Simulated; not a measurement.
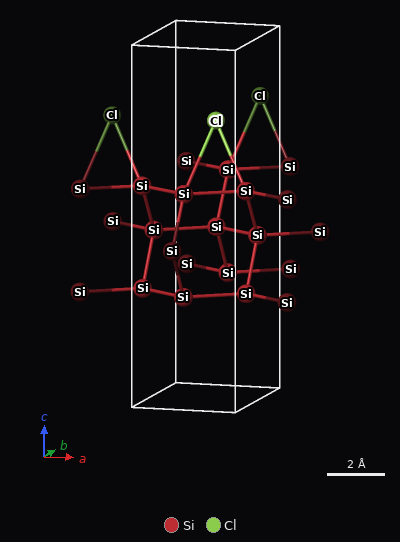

Figure 1. The starting structure (ball-and-stick view of the cell of the calculation, with the vacuum cut short, seen slightly off an axis; neighbours outside the cell are drawn fainter). Near neighbours in the crystal (not all of them lie inside the picture): Si has 3 Si at 2.34 to 2.37 Å; Si has 4 Si at 2.33 to 2.35 Å; Si has 1 Cl at 2.78 to 3.08 Å and 3 Si at 2.31 to 2.33 Å; Cl has 2 Si at 2.78 to 3.08 Å.

Geometry relaxation of Si₆Cl (part 1 of 3)

- system: Si₆Cl (slab, 7 atoms in the cell)
- method: DFT PBE, scalar-relativistic, plane waves, PAW, PAW set soft_1, spin-polarised

The structure derives from an entry of the Crystallography Open Database. The input holds or restrains some coordinates.

Input
```yaml
crystal:
  lattice:
    - [3.8675355695, 0.0, 0.0]
    - [0.0, 5.4695212554, 0.0]
    - [0.0, 0.0, 19.2238421361]
  atoms:
    - { symbol: Si, position: [0.5, 0.0, 0.2080749505] }
    - { symbol: Si, position: [0.0, 0.25, 0.2080749505] }
    - { symbol: Si, position: [0.0, 0.5024402202, 0.3062860998] }
    - { symbol: Si, position: [0.5, 0.7475597798, 0.3062860998] }
    - { symbol: Si, position: [0.5, 0.0098635024, 0.4017845174] }
    - { symbol: Si, position: [0.0, 0.2401364976, 0.4017845174] }
    - { symbol: Cl, position: [0.6666666667, 0.3431968357, 0.5266294877], spin: 1.0 }
basis:
  ecutwfc: 420
kpoints:
  mp_grid: { grid: [7, 5, 1] }
hamiltonian:
  xc: pbe
  pseudopotentials: { kind: paw, paw: { folder: soft_1 } }
scf:
  occupations: { method: gaussian, width: 0.05 }
output:
  forces: true
  eigenvalues: true
  populations: true
magnetization:
  spin_polarized: true
relax:
  adjacent_minimum: "off"
  f_tol: 0.025
  max_steps: 16
  constraints: [{ sites: [0, 1, 2, 3, 4, 5] }, { sites: [6], fix: xy }]
efield:
  axis: 3
  dipole_correction: true
  ramp_width: 0.04
```

Run on 2 threads of Arm Neoverse V2, 24 GiB of memory available, shared host.

Run as:
```bash
dft run input.yaml --threads 2 --pin off --max-ram 6144MiB --backend cpu --events-out ev --progress --plain --runs-dir out
```

The program's output
```
Engine: dft, aarch64-unknown-linux-gnu
Pseudopotentials: kind: paw
Pseudopotential: Si, paw, valence charge 4, recommended cutoff 420 eV (normal), [file]
Pseudopotential: Cl, paw, valence charge 7, recommended cutoff 420 eV (normal), [file]
Functional definition: PBE
  parameter kappa = 0.804
  parameter beta = 0.06672455060314922
  exchange = pbe_x(kappa = kappa, mu = beta*pi^2/3)
  correlation = pbe_c(beta = beta)
Crystal: 7 atoms, lattice volume = 406.653 Å³
Basis set: ecut = 420 eV, 7971 PW (Γ), exchange–correlation on 54×80×270 points (8 copies of the dense FFT grid, shifted against one another)
Bands: 23, of which v1, the nominal top of the filled ones, is band 16 counted from 1 (15 counted from 0)
Symmetry: 1 space group operations
k-points: 18 of 35 (time reversal used)
Non-local potential: Si, projectors of the file, l = 0: 2, l = 1: 2, l = 2: 1
Non-local potential: Cl, projectors of the file, l = 0: 2, l = 1: 2, l = 2: 1
PAW form: soft (Blöchl's): semilocal exchange-correlation on the pseudo side does not see the compensation charge
PAW one-centre angular grid: Si, 110 points (default); XC on 64 Gauss nodes
PAW one-centre angular grid: Cl, 110 points (default); XC on 64 Gauss nodes
Initial density: superposition of atomic densities (neutral atoms: chi_scale 0, normalization atom)
Starting moments: Σ|m| = 1 μB on 1 of 7 sites
Initial wavefunctions: pseudopotential atomic-orbital guess
Functional: x = pbe(κ = 0.804, μ = 0.2195149727645171), c = pbe(β = 0.06672455060314922)
SCF iter   1: F=—  HF=-4891.901988 eV  |F-HF|=—  |Δ(HF+E_count)|=         —  Δρ=1.69e-2 (↑1.26e-2 ↓1.69e-2)  dr2=4.28e0  dr2_m=2.12e-1  M=0.033 μB ∫|m|=0.185 μB  β_m=0.30  ethr=3.10e-3  p=0.000 e·Å  D=1.46e-7 V/Å  ΔV_dip=-0.00 eV  dr2_dipole=8.33e-1  V_vac-E_F(+/−)=6.32/6.32 eV  ⟨swp⟩=11.4  Hψ=6667  notcnv=0  defer=12
efield: sawtooth ramp at fractional position 0.8474 (placed from the atoms, in the widest stretch of the axis that holds none; the zero of the levels goes with the place), width 0.0400; the density the first Hamiltonian is built on has a dipole p = 0.000 e·Å; the dipole correction subtracts the counter field D = 1.46e-7 V/Å, which shifts the + side's vacuum level by -0.00 eV against the − side's; the planar-averaged density in the ramp window peaks in size at 4.7e-7 e/Å³
preconditioner: auto → LDOS  [metal: Δε(μ)=0.024 eV  Ē_g=7.427 eV  σ=0.050 eV  W_gap=0.26  n_scr=38 (ndim 8)  ℏωp=10.1 eV  f_vac=0.505  D(μ)=2.49/eV (n_scr^D=6)]
spin=Collinear: LDOS preconditioning applied to the charge; magnetization (m = ρ↑ − ρ↓) channel mixes plain (no charge-response kernel on spin).
SCF iter   2: F=—  HF=-4891.324569 eV  |F-HF|=—  |Δ(HF+E_count)|=   5.77e-1  Δρ=1.07e-2 (↑9.03e-3 ↓1.07e-2)  dr2=1.58e0  dr2_m=1.04e-1  M=0.028 μB ∫|m|=0.184 μB  β_m=0.30  ethr=3.10e-3  p=-0.104 e·Å  D=-4.65e-2 V/Å  ΔV_dip=0.89 eV  dr2_dipole=2.10e-1  V_vac-E_F(+/−)=6.76/5.87 eV  ⟨swp⟩=2.6  Hψ=1454  notcnv=0  defer=36  κ⁻¹=1.0e0(r=1)
SCF iter   3: F=—  HF=-4891.038320 eV  |F-HF|=—  |Δ(HF+E_count)|=   2.86e-1  Δρ=5.60e-3 (↑5.60e-3 ↓3.85e-3)  dr2=2.88e-1  dr2_m=5.02e-2  M=0.021 μB ∫|m|=0.196 μB  β_m=0.30  ethr=3.10e-3  p=-0.229 e·Å  D=-1.02e-1 V/Å  ΔV_dip=1.96 eV  dr2_dipole=2.40e-2  V_vac-E_F(+/−)=7.17/5.21 eV  ⟨swp⟩=3.9  Hψ=1588  notcnv=0  defer=36  κ⁻¹=7.1e-3(r=2)
SCF iter   4: F=—  HF=-4891.066645 eV  |F-HF|=—  |Δ(HF+E_count)|=   2.83e-2  Δρ=4.65e-3 (↑2.39e-3 ↓4.65e-3)  dr2=2.17e-1  dr2_m=3.21e-2  M=0.007 μB ∫|m|=0.131 μB  β_m=0.30  ethr=9.30e-4  p=-0.195 e·Å  D=-8.69e-2 V/Å  ΔV_dip=1.67 eV  dr2_dipole=6.78e-2  V_vac-E_F(+/−)=6.79/5.12 eV  ⟨swp⟩=2.5  Hψ=1429  notcnv=0  defer=64  κ⁻¹=3.6e-3(r=3)
SCF iter   5: F=—  HF=-4891.040539 eV  |F-HF|=—  |Δ(HF+E_count)|=   2.61e-2  Δρ=2.29e-3 (↑2.29e-3 ↓2.19e-3)  dr2=1.18e-2  dr2_m=1.68e-2  M=0.004 μB ∫|m|=0.120 μB  β_m=0.30  ethr=6.99e-4  p=-0.247 e·Å  D=-1.10e-1 V/Å  ΔV_dip=2.11 eV  dr2_dipole=1.68e-4  V_vac-E_F(+/−)=7.03/4.91 eV  ⟨swp⟩=2.4  Hψ=1222  notcnv=0  defer=64  κ⁻¹=1.0e-3(r=4)
SCF iter   6: F=—  HF=-4891.048732 eV  |F-HF|=—  |Δ(HF+E_count)|=   8.19e-3  Δρ=1.72e-3 (↑1.72e-3 ↓1.54e-3)  dr2=3.54e-3  dr2_m=9.59e-3  M=0.002 μB ∫|m|=0.100 μB  β_m=0.30  ethr=3.81e-5  p=-0.262 e·Å  D=-1.16e-1 V/Å  ΔV_dip=2.24 eV  dr2_dipole=6.47e-4  V_vac-E_F(+/−)=7.08/4.84 eV  ⟨swp⟩=2.7  Hψ=1745  notcnv=0  defer=64  κ⁻¹=1.1e-4(r=5)
SCF iter   7: F=—  HF=-4891.052553 eV  |F-HF|=—  |Δ(HF+E_count)|=   3.82e-3  Δρ=1.27e-3 (↑1.27e-3 ↓1.23e-3)  dr2=9.28e-4  dr2_m=5.64e-3  M=0.000 μB ∫|m|=0.082 μB  β_m=0.30  ethr=1.14e-5  p=-0.260 e·Å  D=-1.16e-1 V/Å  ΔV_dip=2.22 eV  dr2_dipole=6.68e-5  V_vac-E_F(+/−)=7.05/4.82 eV  ⟨swp⟩=1.5  Hψ=821  notcnv=0  defer=64
Mixer restart at iter 7: flushing history
spin-set hold released at iteration 7 (site moments contracting): the magnetisation degrees of freedom join the quasi-Newton model from the next iteration; the mixer history was flushed
SCF iter   8: F=—  HF=-4891.054877 eV  |F-HF|=—  |Δ(HF+E_count)|=   2.32e-3  Δρ=9.54e-4 (↑9.54e-4 ↓9.52e-4)  dr2=4.40e-4  dr2_m=3.31e-3  M=-0.001 μB ∫|m|=0.067 μB  β_m=0.65  ethr=2.99e-6  p=-0.260 e·Å  D=-1.16e-1 V/Å  ΔV_dip=2.22 eV  dr2_dipole=1.46e-5  V_vac-E_F(+/−)=7.04/4.82 eV  ⟨swp⟩=2.2  Hψ=1068  notcnv=0  defer=64
density mixer auto → msr1: a metal under ldos (density of states about μ 0.78 of a free-electron gas's, 38 screened modes)
SCF iter   9: F=—  HF=-4891.058363 eV  |F-HF|=—  |Δ(HF+E_count)|=   3.49e-3  Δρ=1.60e-4 (↑1.60e-4 ↓8.00e-5)  dr2=2.23e-4  dr2_m=4.28e-5  M=-0.002 μB ∫|m|=0.019 μB  β_m=0.59  ethr=1.42e-6  p=-0.263 e·Å  D=-1.17e-1 V/Å  ΔV_dip=2.25 eV  dr2_dipole=2.77e-5  V_vac-E_F(+/−)=7.04/4.79 eV  ⟨swp⟩=2.7  Hψ=1479  notcnv=0  defer=64
SCF iter  10: F=—  HF=-4891.058386 eV  |F-HF|=—  |Δ(HF+E_count)|=   2.32e-5  Δρ=6.28e-5 (↑6.28e-5 ↓6.18e-5)  dr2=4.55e-6  dr2_m=1.37e-5  M=-0.001 μB ∫|m|=0.013 μB  β_m=0.80  ethr=5.04e-8  p=-0.262 e·Å  D=-1.17e-1 V/Å  ΔV_dip=2.24 eV  dr2_dipole=3.33e-8  V_vac-E_F(+/−)=7.03/4.79 eV  ⟨swp⟩=15.8  Hψ=6211  notcnv=0
SCF iter  11: F=—  HF=-4891.058431 eV  |F-HF|=—  |Δ(HF+E_count)|=   4.51e-5  Δρ=1.82e-5 (↑1.82e-5 ↓1.67e-5)  dr2=1.08e-6  dr2_m=1.07e-6  M=0.000 μB ∫|m|=0.006 μB  β_m=0.89  ethr=1.47e-8  p=-0.262 e·Å  D=-1.17e-1 V/Å  ΔV_dip=2.24 eV  dr2_dipole=1.53e-7  V_vac-E_F(+/−)=7.03/4.78 eV  ⟨swp⟩=8.4  Hψ=4321  notcnv=0
SCF iter  12: F=—  HF=-4891.058435 eV  |F-HF|=—  |Δ(HF+E_count)|=   3.52e-6  Δρ=6.88e-6 (↑6.88e-6 ↓6.73e-6)  dr2=6.48e-7  dr2_m=1.30e-7  M=0.001 μB ∫|m|=0.005 μB  β_m=0.83  ethr=3.48e-9  p=-0.262 e·Å  D=-1.17e-1 V/Å  ΔV_dip=2.25 eV  dr2_dipole=6.10e-8  V_vac-E_F(+/−)=7.03/4.78 eV  ⟨swp⟩=6.3  Hψ=3721  notcnv=0
SCF iter  13: F=—  HF=-4891.058435 eV  |F-HF|=—  |Δ(HF+E_count)|=   3.59e-7  Δρ=3.54e-6 (↑3.11e-6 ↓3.54e-6)  dr2=2.59e-8  dr2_m=3.93e-8  M=0.001 μB ∫|m|=0.004 μB  β_m=0.91  ethr=2.09e-9  p=-0.262 e·Å  D=-1.17e-1 V/Å  ΔV_dip=2.25 eV  dr2_dipole=2.05e-9  V_vac-E_F(+/−)=7.03/4.78 eV  ⟨swp⟩=5.0  Hψ=2672  notcnv=0
SCF iter  14: F=—  HF=-4891.058435 eV  |F-HF|=—  |Δ(HF+E_count)|=   2.26e-7  Δρ=2.16e-6 (↑2.12e-6 ↓2.16e-6)  dr2=9.04e-9  dr2_m=1.60e-8  M=0.001 μB ∫|m|=0.003 μB  β_m=0.96  ethr=8.36e-11  p=-0.262 e·Å  D=-1.17e-1 V/Å  ΔV_dip=2.25 eV  dr2_dipole=2.63e-10  V_vac-E_F(+/−)=7.03/4.78 eV  ⟨swp⟩=4.6  Hψ=2782  notcnv=0
SCF iter  15: F=—  HF=-4891.058436 eV  |F-HF|=—  |Δ(HF+E_count)|=   1.21e-7  Δρ=1.60e-6 (↑1.60e-6 ↓1.58e-6)  dr2=5.49e-9  dr2_m=8.79e-9  M=0.001 μB ∫|m|=0.003 μB  β_m=0.98  ethr=2.92e-11  p=-0.262 e·Å  D=-1.17e-1 V/Å  ΔV_dip=2.25 eV  dr2_dipole=1.63e-10  V_vac-E_F(+/−)=7.03/4.78 eV  ⟨swp⟩=3.4  Hψ=2056  notcnv=0
SCF iter  16: F=-4891.058436 eV  HF=-4891.058436 eV  |F-HF|=1.15e-8  |Δ(HF+E_count)|=   9.40e-8  Δρ=1.14e-6 (↑1.07e-6 ↓1.14e-6)  dr2=1.60e-9  dr2_m=4.40e-9  M=0.001 μB ∫|m|=0.002 μB  ethr=1.77e-11  p=-0.262 e·Å  D=-1.17e-1 V/Å  ΔV_dip=2.25 eV  dr2_dipole=9.62e-12  V_vac-E_F(+/−)=7.03/4.78 eV  ⟨swp⟩=4.1  Hψ=2541  notcnv=0
WARN: the starting moments were not kept: the SCF closed with an absolute magnetisation of 2.1e-3 μB, where they sum to 1 μB in size (1 site). That is at most 0.1 of that sum. Measured as dr2_m measures the in/out step, that magnetisation stands 2.6e-7 eV from none, at or under the dr2_threshold of 1.6e-5 eV: it is no larger than a step whose dr2_m would equal this threshold. The system may hold no moment; this SCF shows only that its start led to no more than that. To try another start: raise the starting moments (crystal.atoms[].spin, magnetization.per_species, magnetization.initial_magnetization, or on a non-collinear deck that types none of these the spinor_matrix: blocks that start its atoms; where the total moment is fixed, keep their sum and leave initial_magnetization as it is; typed ones take the place of any that the run laid by itself, positive ones on a crystal's lanthanoids without a Hubbard term where scf.initial_density.shell_occupations: [] is typed) or, if the notice of its spin-set hold's release reads "site moments contracting" or "site moments show no strong build", lengthen the hold (scf.mixing.spin_hold: { on: { confirm: 4 } }). Each may lead to a state that holds a moment. A second SCF, from the converged charge density, with the starting moments and any scf.initial_density.shell_occupations laid on it anew, would have followed, and was not run: the deck does not ask for one (magnetization.retry_lost_moments is false, the default). To let it run, set magnetization.retry_lost_moments: true and run the deck again, where that key's refused combinations let it; where memory then withholds it, that run's warning says so.
SCF 1 converged in 16 iterations: F = -4891.058436 eV  dr2 = 1.60e-9
  greatest PAW one-centre occupation: 0.910 electrons in one spin orbital (limit 2), on the Cl atom at site 6 (counted from 0), in its partial waves of l = 0
relax step   1: F+E_penalty+E_count = -4891.05843572 eV  Δ(F+E_penalty+E_count) = +0.000e0 eV  max|allowed force component| = 1.698e0 eV/Å  Δτ_max = 0.0000 Å  (16 SCF iters, dr2 threshold 1.56e-5 eV, accepted)
Initial density: handed on by an earlier stage of this run
Starting moments: Σ|m| = 1 μB on 1 of 7 sites; this step starts from the density that it was given
Initial wavefunctions: those handed on with the density
iter 1 solved again at ethr=9.14e-4 eV; its pass at ethr=3.10e-3 eV (dr2=2.83e-1 eV) is discarded
SCF iter   1: F=—  HF=-4891.377478 eV  |F-HF|=—  |Δ(HF+E_count)|=         —  Δρ=3.00e-3 (↑2.91e-3 ↓3.00e-3)  dr2=2.81e-1  dr2_m=1.48e-2  M=-0.000 μB ∫|m|=0.062 μB  β_m=0.30  ethr=9.14e-4  p=-0.262 e·Å  D=-1.17e-1 V/Å  ΔV_dip=2.25 eV  dr2_dipole=1.10e-1  V_vac-E_F(+/−)=7.01/4.77 eV  ⟨swp⟩=1.0  Hψ=3318  notcnv=0  defer=64
efield: sawtooth ramp at fractional position 0.8474 (handed on by an earlier solve), width 0.0400; the density the first Hamiltonian is built on has a dipole p = -0.262 e·Å; the dipole correction subtracts the counter field D = -1.17e-1 V/Å, which shifts the + side's vacuum level by +2.25 eV against the − side's; the planar-averaged density in the ramp window peaks in size at 1.1e-6 e/Å³
preconditioner: auto → Resta (q_TF=auto, 1.777 Å⁻¹)  ε∞=2.9  [insulator: Δε(μ)=0.087 eV  Ē_g=7.507 eV  σ=0.050 eV  W_gap=0.72  n_scr=38 (ndim 8)  ℏωp=10.3 eV  f_vac=0.524  D(μ)=1.71/eV (n_scr^D=4)  ε∞_Penn≈2.9  vacuum switching on, ρ_ref=4.1e-3 e/Å³]
spin=Collinear: Resta preconditioning applied to the charge; magnetization (m = ρ↑ − ρ↓) channel mixes plain (no charge-response kernel on spin).
SCF iter   2: F=—  HF=-4891.374366 eV  |F-HF|=—  |Δ(HF+E_count)|=   3.11e-3  Δρ=2.32e-3 (↑2.21e-3 ↓2.32e-3)  dr2=4.36e-1  dr2_m=8.21e-3  M=-0.000 μB ∫|m|=0.048 μB  β_m=0.30  ethr=9.08e-4  p=-0.180 e·Å  D=-7.99e-2 V/Å  ΔV_dip=1.54 eV  dr2_dipole=1.64e-1  V_vac-E_F(+/−)=6.45/4.91 eV  ⟨swp⟩=2.8  Hψ=1185  notcnv=0  defer=64  κ⁻¹=1.0e0(r=1)
density mixer auto → broyden: gapped, with many states about μ (density of states about μ 0.76 of a free-electron gas's, 38 screened modes)
SCF iter   3: F=—  HF=-4891.352256 eV  |F-HF|=—  |Δ(HF+E_count)|=   2.21e-2  Δρ=1.59e-3 (↑1.59e-3 ↓1.58e-3)  dr2=2.28e-2  dr2_m=6.51e-3  M=0.000 μB ∫|m|=0.044 μB  β_m=0.30  ethr=9.08e-4  p=-0.220 e·Å  D=-9.80e-2 V/Å  ΔV_dip=1.88 eV  dr2_dipole=1.02e-2  V_vac-E_F(+/−)=6.65/4.77 eV  ⟨swp⟩=1.3  Hψ=1127  notcnv=0  defer=64  κ⁻¹=2.6e-2(r=2)
SCF iter   4: F=—  HF=-4891.354459 eV  |F-HF|=—  |Δ(HF+E_count)|=   2.20e-3  Δρ=1.14e-3 (↑1.14e-3 ↓1.06e-3)  dr2=3.52e-3  dr2_m=3.37e-3  M=0.000 μB ∫|m|=0.033 μB  β_m=0.30  ethr=7.34e-5  p=-0.208 e·Å  D=-9.24e-2 V/Å  ΔV_dip=1.78 eV  dr2_dipole=1.62e-4  V_vac-E_F(+/−)=6.57/4.79 eV  ⟨swp⟩=2.1  Hψ=1146  notcnv=0  defer=64  κ⁻¹=9.0e-4(r=3)
SCF iter   5: F=—  HF=-4891.359081 eV  |F-HF|=—  |Δ(HF+E_count)|=   4.62e-3  Δρ=4.14e-4 (↑4.14e-4 ↓2.54e-4)  dr2=3.93e-4  dr2_m=3.53e-4  M=0.001 μB ∫|m|=0.013 μB  β_m=0.30  ethr=1.13e-5  p=-0.200 e·Å  D=-8.88e-2 V/Å  ΔV_dip=1.71 eV  dr2_dipole=6.94e-7  V_vac-E_F(+/−)=6.50/4.79 eV  ⟨swp⟩=2.7  Hψ=1424  notcnv=0  defer=64  κ⁻¹=4.3e-5(r=4)
SCF iter   6: F=—  HF=-4891.359621 eV  |F-HF|=—  |Δ(HF+E_count)|=   5.39e-4  Δρ=1.37e-4 (↑1.37e-4 ↓1.06e-4)  dr2=5.91e-5  dr2_m=4.79e-5  M=0.001 μB ∫|m|=0.006 μB  β_m=0.66  ethr=1.27e-6  p=-0.199 e·Å  D=-8.86e-2 V/Å  ΔV_dip=1.70 eV  dr2_dipole=7.71e-7  V_vac-E_F(+/−)=6.49/4.79 eV  ⟨swp⟩=2.4  Hψ=1390  notcnv=0  defer=64  κ⁻¹=1.2e-5(r=5)
iter 7 did not close the SCF: its close was put off for a magnetic moment that had not settled (scf_convergence_deferred on its scf_iter line)
SCF iter   7: F=-4891.359707 eV  HF=-4891.359707 eV  |F-HF|=5.43e-7  |Δ(HF+E_count)|=   8.61e-5  Δρ=3.96e-5 (↑3.82e-5 ↓3.96e-5)  dr2=1.04e-5  dr2_m=1.70e-6  M=0.001 μB ∫|m|=0.002 μB  β_m=1.20  ethr=1.91e-7  p=-0.199 e·Å  D=-8.86e-2 V/Å  ΔV_dip=1.70 eV  dr2_dipole=6.73e-8  V_vac-E_F(+/−)=6.50/4.79 eV  ⟨swp⟩=15.1  Hψ=5409  notcnv=0  κ⁻¹=2.6e-6(r=6)
SCF iter   8: F=-4891.359710 eV  HF=-4891.359709 eV  |F-HF|=5.49e-7  |Δ(HF+E_count)|=   2.42e-6  Δρ=1.25e-5 (↑1.25e-5 ↓1.25e-5)  dr2=1.85e-6  dr2_m=8.78e-9  M=0.000 μB ∫|m|=0.001 μB  ethr=3.36e-8  p=-0.199 e·Å  D=-8.87e-2 V/Å  ΔV_dip=1.70 eV  dr2_dipole=5.84e-8  V_vac-E_F(+/−)=6.50/4.79 eV  ⟨swp⟩=3.6  Hψ=2928  notcnv=0
the starting moments were not kept: the SCF closed with an absolute magnetisation of 1.4e-3 μB, where they sum to 1 μB in size (1 site). That is at most 0.1 of that sum. Measured as dr2_m measures the in/out step, that magnetisation stands 1.0e-7 eV from none, at or under the dr2_threshold of 1.0e-4 eV: it is no larger than a step whose dr2_m would equal this threshold.
SCF 2 converged in 8 iterations: F = -4891.359710 eV  dr2 = 1.85e-6
[... from here on the iterations of each SCF are left out, up to the last one ...]
relax step   2: F+E_penalty+E_count = -4891.35970989 eV  Δ(F+E_penalty+E_count) = -3.013e-1 eV  max|allowed force component| = 1.347e0 eV/Å  Δτ_max = 0.1950 Å  (8 SCF iters, dr2 threshold 1.00e-4 eV, accepted)
efield: sawtooth ramp at fractional position 0.8474 (handed on by an earlier solve), width 0.0400; the density the first Hamiltonian is built on has a dipole p = -0.199 e·Å; the dipole correction subtracts the counter field D = -8.87e-2 V/Å, which shifts the + side's vacuum level by +1.70 eV against the − side's; the planar-averaged density in the ramp window peaks in size at 1.2e-6 e/Å³
preconditioner: auto → Resta (q_TF=auto, 1.777 Å⁻¹)  ε∞=2.8  [insulator: Δε(μ)=0.106 eV  Ē_g=7.703 eV  σ=0.050 eV  W_gap=0.82  n_scr=38 (ndim 8)  ℏωp=10.3 eV  f_vac=0.531  D(μ)=1.73/eV (n_scr^D=4)  ε∞_Penn≈2.8  vacuum switching on, ρ_ref=4.3e-3 e/Å³]
spin=Collinear: Resta preconditioning applied to the charge; magnetization (m = ρ↑ − ρ↓) channel mixes plain (no charge-response kernel on spin).
density mixer auto → broyden: gapped, with many states about μ (density of states about μ 0.77 of a free-electron gas's, 38 screened modes)
the starting moments were not kept: the SCF closed with an absolute magnetisation of 5.7e-4 μB, where they sum to 1 μB in size (1 site). That is at most 0.1 of that sum. Measured as dr2_m measures the in/out step, that magnetisation stands 1.9e-8 eV from none, at or under the dr2_threshold of 1.0e-4 eV: it is no larger than a step whose dr2_m would equal this threshold.
SCF 3 converged in 9 iterations: F = -4891.563475 eV  dr2 = 1.57e-7
```

Cost: the PBE relaxation behind this (7 atoms in its input) took 2.2 min (wall time) on 2 threads of Arm Neoverse V2. The machine was shared, and the program was a development build.
